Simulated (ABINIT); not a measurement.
# Excitons of SrTiO3 (Tausonite): kernels and approximations, part 3 of 3

Wanted: excitons and ε₂ of SrTiO3 (Tausonite), with cost.

ABINIT 10.8.3; PBE and many-body steps on it, plane waves. Known limits of the many-body steps: not at the basis limit; no spin-orbit coupling; coarse k mesh; bindings not settled in the k mesh.

So far. Step 11 (k mesh (8×8×8)): The lowest state lies at 3.670 eV, 0.239 eV under the direct gap. Step 12 (Triplet (no exchange term)): The lowest triplet lies at 3.445 eV; without spin-orbit coupling triplets are dark, so no spectrum is read.

## (13) Negative scissors

Level of this step: Bethe-Salpeter equation on PBE with a scissors shift, plane waves, norm-conserving pseudopotentials (ABINIT).

Input file run.abi:

```
acell 3*1.0 Angstrom
rprim 
  3.905280000000 0.000000000000 0.000000000000
  0.000000000000 3.905280000000 0.000000000000
  0.000000000000 0.000000000000 3.905280000000
ntypat 3
znucl 38 22 8
natom 5
typat 1 2 3 3 3
xred 
  0.500000000000 0.500000000000 0.500000000000
  0.000000000000 0.000000000000 0.000000000000
  0.500000000000 0.000000000000 0.000000000000
  0.000000000000 0.500000000000 0.000000000000
  0.000000000000 0.000000000000 0.500000000000
pp_dirpath "pseudos"
pseudos "Sr.upf, Ti.upf, O.upf"
ecut 38
ngkpt 4 4 4
nshiftk 1
shiftk 0 0 0
kptopt 1
chksymbreak 0
istwfk *1
occopt 1
irdwfk 1
optdriver 99
bs_calctype 1
mbpt_sciss -3.0 eV
bs_loband 18
nband 23
bs_exchange_term 1
bs_coulomb_term 11
bs_coupling 0
bs_algorithm 1
bs_freq_mesh 0 2 0.05 eV
zcut 0.15 eV
ecuteps 3
ecutwfn 19
inclvkb 2
irdscr 1
indata_prefix "in"
outdata_prefix "out"
tmpdata_prefix "tmp"
```

Launch:

```
> OMP_NUM_THREADS=1 mpirun -n 8 abinit run.abi > log
```

Numbers of over 12 decimals in the logs are rounded to 6 here.

The log of the run:

```text
.Version 10.8.3 of ABINIT. v10.8.2 released Aug 2026.

 Symmetries : space group Pm -3 m (#221); Bravais cP (primitive cubic)
================================================================================
 Values of the parameters that define the memory need of the present run
     intxc =       0    ionmov =       0      iscf =       7    lmnmax =       6
     lnmax =       6     mgfft =      30  mpssoang =       3    mqgrid =    3001
     natom =       5  nloc_mem =       1    nspden =       1   nspinor =       1
    nsppol =       1      nsym =      48    n1xccc =    2501    ntypat =       3
    occopt =       1   xclevel =       2
-    mband =          23        mffmem =           1         mkmem =           2
       mpw =        1622          nfft =       27000          nkpt =          10
================================================================================
  Rough estimation (10% accuracy) of disk space for files :
================================================================================

--------------------------------------------------------------------------------
------------- Echo of variables that govern the present computation ------------
--------------------------------------------------------------------------------
 -outvars: echo values of preprocessed input variables --------
            acell      1.8897261259E+00  1.8897261259E+00  1.8897261259E+00 Bohr

     bs_algorithm           1
     bs_freq_mesh      0.00000000E+00  7.34986444E-02  1.83746611E-03 Hartree
        bs_loband          18
      chksymbreak           0
             ecut      1.90000000E+01 Hartree
          ecuteps      3.00000000E+00 Hartree
          ecutwfn      1.90000000E+01 Hartree
-          fftalg         312
           irdscr           1
[...]
Highest occupied state                  20
 Lowest unoccupied state                 21
 Highest unoccupied state                23
 Minimum frequency [eV]           Emin    =   0.00
 Maximum frequency [eV]           Emax    =   2.00
 Frequency step [eV]              dE      =   0.05
 Lorentzian broadening [eV]       eta     =   0.15
 RPA L0 with KS energies and KS wavefunctions
 Scissors operator energy [eV] =         -3.00
 Local fields effects (v term) included
 Excitonic effects (W term) included
 Full W_GG' included
 W is read from an external SCR file
 Resonant-only calculation (Hermitian case)

 Calculating epsilon_Macro(q-->0,w), along the following directions:
 q = (  1.174549  0.000000  0.000000) [r.l.u.]
 q = (  0.000000  1.174549  0.000000) [r.l.u.]
 q = (  0.000000  0.000000  1.174549) [r.l.u.]
 q = (  1.174549  0.000000  0.000000) [r.l.u.]
 q = (  0.000000  1.174549  0.000000) [r.l.u.]
 q = (  0.000000  0.000000  1.174549) [r.l.u.]
 Number of electrons calculated from density =   39.9718; Expected =   40.0000
 average of density, n =  0.099449
 r_s =    1.3390
 omega_plasma =   30.4198 [eV]

. Writing resonant excitonic Hamiltonian on file out_BSR; file size=   0.00 [Gb].
 Direct diagonalization of the resonant excitonic Hamiltonian, Matrix size= 576
. Using LAPACK sequential version.
 Excitonic eigenvalues in eV up to n=   32
********************-894.93487-740.10413-700.74498-664.42772-630.60199-556.52675
-529.24887-504.03822-447.90602-420.78459-402.44149-377.54831-325.15584-300.95695
-285.14656-249.56279-236.84746-220.28920-185.91995-134.02183-120.23909 -60.64315
 -42.88251 -27.70544 -25.37416 -23.54095 -20.58265  -4.94509  -0.95120  -0.25366

 First excitonic eigenvalue= ******* [eV]
 Last  excitonic eigenvalue= 1456.42 [eV]

--- from the log ---
0x45d033df6573 in __libc_start_call_main
#14  0x45d033df6657 in __libc_start_main_impl
#15  0xad03a86b206f in ???
#16  0xffffffffffffffff in ???
--------------------------------------------------------------------------

prterun noticed that process rank 6 with PID 8492 on node (host) exited on
signal 6 (Aborted).
--------------------------------------------------------------------------
```

Wall time 7.3 s (8 MPI ranks of Arm Neoverse V2, shared host); peak memory 0.66 GiB.

The run stopped with an error after 7.3 s.

The program's words: 0x45d033df6573 in __libc_start_call_main #14  0x45d033df6657 in __libc_start_main_impl

The fault put into this input: negative scissors.

## (14) The runs together

Times are wall times on 8 MPI ranks of Arm Neoverse V2, shared host, good to a factor of about two.

| run | mesh | transitions | broadening (eV) | direct gap (eV) | lowest state (eV) | binding (eV) | mesh cell's term (eV) | tallest peak (eV) | height | time |
| --- | --- | --- | --- | --- | --- | --- | --- | --- | --- | --- |
| excitons | 4×4×4 | 1152 | 0.1 | 3.909 | 3.450 | 0.459 | 0.409 | 5.15 | 14.5 | 23 s |
| model screening | 4×4×4 | 576 | 0.1 | 3.909 | 3.465 | 0.444 | 0.426 | 5.25 | 14.1 | 7.7 s |
| k mesh (6×6×6) | 6×6×6 | 1944 | 0.1 | 3.909 | 3.602 | 0.307 | 0.284 | 4.95 | 10.1 | 69 s |
| k mesh (8×8×8) | 8×8×8 | 4608 | 0.1 | 3.909 | 3.670 | 0.239 | 0.213 | 5.35 | 8.99 | 9 min |
| triplet (no exchange term) | 4×4×4 | 1152 | 0.1 | 3.909 | 3.445 | 0.464 | 0.409 | - | - | 21 s |

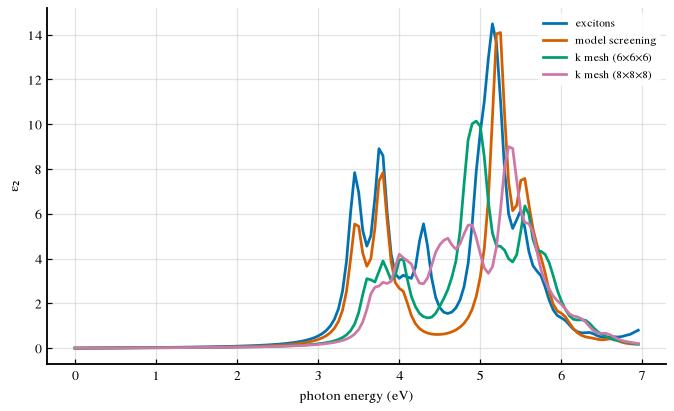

The spectra of the runs.

## (15) Results

```yaml
excitons: lowest state 3.450 eV (not settled in the k mesh)
model_screening: lowest state 3.465 eV (not settled in the k mesh)
k_mesh_6x6x6: lowest state 3.602 eV (not settled in the k mesh)
k_mesh_8x8x8: lowest state 3.670 eV (not settled in the k mesh)
triplet_no_exchange_term: lowest state 3.445 eV (not settled in the k mesh)
```

**Reading.** On the 4×4×4 mesh the lowest exciton lies at 3.450 eV, 0.459 eV below the direct gap; one cell of the mesh carries a screened Coulomb term of 0.41 eV, so this binding is not shown settled. That state is dark or weak; the first strong one lies at 3.455 eV. Bindings below are those of the lowest state. Between the two densest meshes the binding falls by 0.96 of the fall in the mesh cell's term (the screened Coulomb energy of a charge repeated on the supercell that the mesh stands for). The binding is still 1.1 times that term, so the mesh does not resolve the exciton and no limit can be drawn. Model screening, against «excitons (4×4×4)»: the lowest state moves by +0.015 eV (keys changed: bs_loband, bs_coulomb_term, irdscr, mdf_epsinf and irdden). k mesh (6×6×6), against «model screening (4×4×4)»: the lowest state moves by +0.137 eV (keys changed: ngkpt). k mesh (8×8×8), against «k mesh (6×6×6)»: the lowest state moves by +0.068 eV (keys changed: ngkpt). Triplet (no exchange term), against «excitons (4×4×4)»: the lowest state stays within 0.01 eV (keys changed: bs_exchange_term). Triplets are dark. A rigid shift treats all transitions alike. In the G0W0 table the openings from the upper filled bands to the empty bands at the same k run from +1.65 to +1.95 eV (median +1.80), where the shift is +1.65 eV, so peaks stand off by such differences. Lines within a few meV of each other can be one level split by numerical noise, or distinct levels. Screening is static and electronic alone, and only transitions inside the band window count. The 4×4×4 mesh is coarse for this cell, which bears on the long-range parts of exchange and screening. The many-body steps are scalar-relativistic: spin-orbit coupling is not in them.

[Paths, hosts, dates, memory and timing lines, banners, echoed tables and standing remarks are left out of the program output.]

[Logs are printed without paths, hosts, clocks, repeated set-up lines and the standing remarks that a program may print on its own settings, such as how far it seeks lower states.]

[Runs of the session that timed out or met a known fault of the program may be left out.]

[Hosts, paths, dates, database ids (printed as entryN), source tags and the programs' standing remarks are cut or masked in the printed files.]

[G0W0 gaps are taken among the corrected bands and points alone; a level outside them can change the order at an edge.]

[Where the unnamed code stands beside ABINIT at settings called matched, ABINIT's density can come from a denser mesh and the files from another edition; pairs whose starting gaps differed by over 0.03 eV were left out, so agreement reads better than it is.]
